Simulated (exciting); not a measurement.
# Mg3ZnO4: the O K edge from the Bethe–Salpeter equation

Aim: the O K absorption edge of Mg3ZnO4 with the electron–hole interaction treated explicitly, and what each term of the kernel does.

Program: exciting sodium. Level of theory: X-ray absorption, core-level Bethe-Salpeter equation, exchange and statically screened direct term, Tamm-Dancoff, all-electron LAPW+lo LDA. Results are calculated unless marked as measured.

## Step 1: The structure

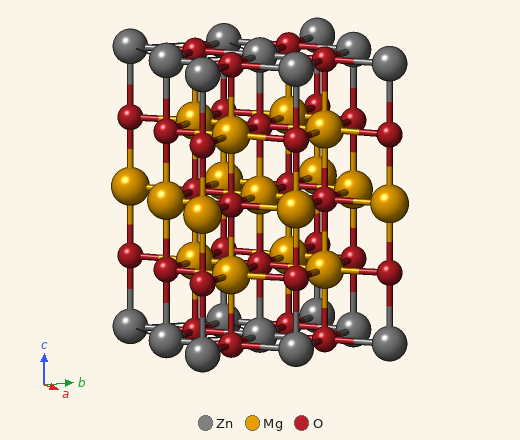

Start, viewed slightly off an axis; zinc grey, magnesium orange, oxygen red. 2×2×1 cells are drawn. Some periodic images of atoms are drawn too.

Coordinates:

```xyz
8
Lattice="3.0262 0.0000 0.0000 0.0000 3.0262 0.0000 0.0000 0.0000 8.5532" Properties=species:S:1:pos:R:3 pbc="T T T"
Zn    0.0000    0.0000    0.0000
Mg    1.5131    1.5131    2.1346
Mg    0.0000    0.0000    4.2766
Mg    1.5131    1.5131    6.4186
O     1.5131    1.5131    4.2766
O     0.0000    0.0000    6.3886
O     1.5131    1.5131    0.0000
O     0.0000    0.0000    2.1647
```

Differences between curves are given as r.m.s. difference over r.m.s. height.

## Step 2: The self-consistent potential

The species files are the program's own, with muffin-tin radii set in the input.

Contents of input.xml:

```
<input>
  <title>Mg3ZnO4</title>
  <structure speciespath="." autormt="false" epslat="1.0e-5">
    <crystal>
      <basevect>5.7186684103 0.0000000000 0.0000000000</basevect>
      <basevect>0.0000000000 5.7186684103 0.0000000000</basevect>
      <basevect>0.0000000000 0.0000000000 16.1632735163</basevect>
    </crystal>
    <species speciesfile="Zn.xml" rmt="2.291">
      <atom coord="0.0000000000 0.0000000000 0.0000000000"/>
    </species>
    <species speciesfile="Mg.xml" rmt="2.240">
      <atom coord="0.5000000000 0.5000000000 0.2495700000"/>
      <atom coord="0.0000000000 0.0000000000 0.5000000000"/>
      <atom coord="0.5000000000 0.5000000000 0.7504300000"/>
    </species>
    <species speciesfile="O.xml" rmt="1.631">
      <atom coord="0.5000000000 0.5000000000 0.5000000000"/>
      <atom coord="0.0000000000 0.0000000000 0.7469200000"/>
      <atom coord="0.5000000000 0.5000000000 0.0000000000"/>
      <atom coord="0.0000000000 0.0000000000 0.2530800000"/>
    </species>
  </structure>
  <groundstate do="fromscratch" xctype="LDA_PW" ngridk="5 5 2" rgkmax="6.5" gmaxvr="14" nempty="8" swidth="0.001" maxscl="100" epsengy="1e-5"/>
</input>
```

On the command line:

```console
OMP_NUM_THREADS=1 mpirun -n 4 exciting
```

What it wrote:

```text
EXCITING SODIUM started
********************************************************************************
* Ground-state run starting from atomic densities                              *
********************************************************************************
+ Starting initialization                                                      +
 Lattice vectors (cartesian) :
      5.7186684103      0.0000000000      0.0000000000
      0.0000000000      5.7186684103      0.0000000000
      0.0000000000      0.0000000000     16.1632735163
 Reciprocal lattice vectors (cartesian) :
      1.0987147455      0.0000000000      0.0000000000
      0.0000000000      1.0987147455      0.0000000000
      0.0000000000      0.0000000000      0.3887322269
 Unit cell volume                           :     528.5902554881
 Brillouin zone volume                      :       0.4692674730
 Species :    1 (Zn)
     parameters loaded from                 :    Zn.xml
     name                                   :    zinc
     nuclear charge                         :     -30.00000000
     electronic charge                      :      30.00000000
     atomic mass                            :  119198.67800000
     muffin-tin radius                      :       2.29100000
     # of radial points in muffin-tin       :     350
     atomic positions (lattice) :
       1 :   0.00000000  0.00000000  0.00000000
 Species :    2 (Mg)
     parameters loaded from                 :    Mg.xml
     name                                   :    magnesium
     nuclear charge                         :     -12.00000000
     electronic charge                      :      12.00000000
     atomic mass                            :   44305.30463000
     muffin-tin radius                      :       2.24000000
     # of radial points in muffin-tin       :     300
     atomic positions (lattice) :
       1 :   0.50000000  0.50000000  0.24957000
       2 :   0.00000000  0.00000000  0.50000000
       3 :   0.50000000  0.50000000  0.75043000
 Species :    3 (O)
     parameters loaded from                 :    O.xml
     name                                   :    oxygen
     nuclear charge                         :      -8.00000000
     electronic charge                      :       8.00000000
     atomic mass                            :   29165.12203000
     muffin-tin radius                      :       1.63100000
     # of radial points in muffin-tin       :     250
     atomic positions (lattice) :
       1 :   0.50000000  0.50000000  0.50000000
       2 :   0.00000000  0.00000000  0.74692000
       3 :   0.50000000  0.50000000  0.00000000
       4 :   0.00000000  0.00000000  0.25308000
 Total number of atoms per unit cell        :       8
 Spin treatment                             :    spin-unpolarised
 Number of Bravais lattice symmetries       :      16
 Number of crystal symmetries               :      16
 k-point grid                               :       5    5    2
 Total number of k-points                   :      12
 k-point set is reduced with crystal symmetries
 R^MT_min * |G+k|_max (rgkmax)              :       6.50000000
 Species with R^MT_min                      :       3 (O)
 Maximum |G+k| for APW functions            :       3.98528510
 Maximum |G| for potential and density      :      14.00000000
 G-vector grid sizes                        :      27    27    75
 Total number of G-vectors                  :   24509
 Maximum angular momentum used for
     APW functions                          :       8
     computing H and O matrix elements      :       8
     potential and density                  :       8
     inner part of muffin-tin               :       2
 Total nuclear charge                       :     -98.00000000
 Total electronic charge                    :      98.00000000
 Total core charge                          :      26.00000000
 Total valence charge                       :      72.00000000
 Number of empty states                     :       8
 Total number of valence states             :      45
 Maximum Hamiltonian size                   :     637
 Maximum number of plane-waves              :     585
 Total number of local-orbitals             :      52
 Exchange-correlation type                  :       3
     Perdew-Wang, Phys. Rev. B 45, 13244 (1992)
 Smearing scheme                            :    Gaussian
 Smearing width                             :       0.00100000
 Using multisecant Broyden potential mixing
+ Ending initialization                                                        +
********************************************************************************
* Groundstate module started                                                   *
********************************************************************************
 Output level for this task is set to normal
+ Self-consistent loop started                                                 +
 Density and potential initialised from atomic data
+ SCF iteration number :    1                                                  +
 Total energy                               :     -2691.66484217
 _______________________________________________________________
 Fermi energy                               :         0.18973411
 Kinetic energy                             :      2725.97340650
 Coulomb energy                             :     -5268.31856766
 Exchange energy                            :      -141.60636965
 Correlation energy                         :        -7.71331135
 DOS at Fermi energy (states/Ha/cell)       :         0.00000000
 Electron charges :
     core                                   :        26.00000000
     core leakage                           :         0.00017344
     valence                                :        72.00000000
     interstitial                           :         7.01333615
     charge in muffin-tin spheres :
                  atom     1    Zn          :        28.40027075
                  atom     2    Mg          :        10.53524707
                  atom     3    Mg          :        10.55784365
                  atom     4    Mg          :        10.53524707
                  atom     5     O          :         7.76388076
                  atom     6     O          :         7.76035164
                  atom     7     O          :         7.67347127
                  atom     8     O          :         7.76035164
     total charge in muffin-tins            :        90.98666385
     total charge                           :        98.00000000
 Estimated fundamental gap                  :         0.08629207
        valence-band maximum at    9      0.4000  0.0000  0.5000
     conduction-band minimum at    1      0.0000  0.0000  0.0000
[... further iterations ...]
| Convergence targets achieved. Performing final SCF iteration                 +
 Total energy                               :     -2691.69411092
 _______________________________________________________________
 Fermi energy                               :         0.19689304
 Kinetic energy                             :      2721.97739551
 Coulomb energy                             :     -5265.24344547
 Exchange energy                            :      -140.75446093
 Correlation energy                         :        -7.67360002
 DOS at Fermi energy (states/Ha/cell)       :         0.00000000
 Electron charges :
     core                                   :        26.00000000
     core leakage                           :         0.00016714
     valence                                :        72.00000000
     interstitial                           :         8.08697257
     charge in muffin-tin spheres :
                  atom     1    Zn          :        28.73688118
                  atom     2    Mg          :        10.70522910
                  atom     3    Mg          :        10.72557481
                  atom     4    Mg          :        10.70522910
                  atom     5     O          :         7.27783975
                  atom     6     O          :         7.26600580
                  atom     7     O          :         7.23026190
                  atom     8     O          :         7.26600580
     total charge in muffin-tins            :        89.91302743
     total charge                           :        98.00000000
 Estimated fundamental gap                  :         0.09481448
        valence-band maximum at    9      0.4000  0.0000  0.5000
     conduction-band minimum at    1      0.0000  0.0000  0.0000
+ Self-consistent loop stopped                                                 +
 STATE.OUT is written
********************************************************************************
* Groundstate module stopped                                                   *
********************************************************************************
 Total time spent (seconds)                 :        71.84
- CAUTION! Warnings have been written in file WARNING.OUT !                    -
| EXCITING SODIUM stopped                                                      =
```

Wall time 74 s (4 MPI ranks of Arm Neoverse V1, shared host).

The warnings file holds hints only, no warning.

The mesh shows a gap of 2.58 eV. Core levels (Dirac, from the valence top):

| atom | level | energy (eV) |
| --- | --- | --- |
| Zn | 2s1/2 | -1149.8 |
| Zn | 2p1/2 | -1013.1 |
| Zn | 2p3/2 | -989.3 |
| Zn | 3s1/2 | -122.7 |
| Mg | 1s1/2 | -1246.2 |
| O | 1s1/2 | -499.9 |

## Step 3: A richer basis for the empty states

Each species file gets more local orbitals, built from u and its energy derivative at 0.15 Ha and u at 0.9 Ha.

input.xml is that of step 2.

Contents of SPECIES.xml, added lines:

```
<lo l="L">  <!-- L = 0, 1, 2 -->
  <wf matchingOrder="0" trialEnergy="0.1500" searchE="false"/>
  <wf matchingOrder="1" trialEnergy="0.1500" searchE="false"/>
  <wf matchingOrder="0" trialEnergy="0.9000" searchE="false"/>
</lo>
```

On the command line:

```console
OMP_NUM_THREADS=1 mpirun -n 4 exciting
```

What it wrote:

```text
EXCITING SODIUM started
********************************************************************************
* Ground-state run starting from atomic densities                              *
********************************************************************************
+ Starting initialization                                                      +
[... lattice and species ...]
 Spin treatment                             :    spin-unpolarised
 Number of Bravais lattice symmetries       :      16
[...]
+ Self-consistent loop stopped                                                 +
 STATE.OUT is written
********************************************************************************
* Groundstate module stopped                                                   *
********************************************************************************
 Total time spent (seconds)                 :        68.11
- CAUTION! Warnings have been written in file WARNING.OUT !                    -
| EXCITING SODIUM stopped                                                      =
[key lines of the parts left out:]
Total energy                               :     -2691.69728628
Fermi energy                               :         0.19765207
```

Elapsed: 69 s, on 4 MPI ranks.

Against the first ground state the total energy moves by -11 meV an atom and the gap by -0.02 eV.

(Part 1 of 3 ends here.)

[Banner, clock and machine lines of the logs are left out without a mark of their own.]

[Logs are printed without paths, hosts, clocks, repeated set-up lines and the standing remarks that a program may print on its own settings, such as how far it seeks lower states.]

[Hosts, paths, dates, database ids (printed as entryN), source tags and the programs' standing remarks are cut or masked in the printed files.]
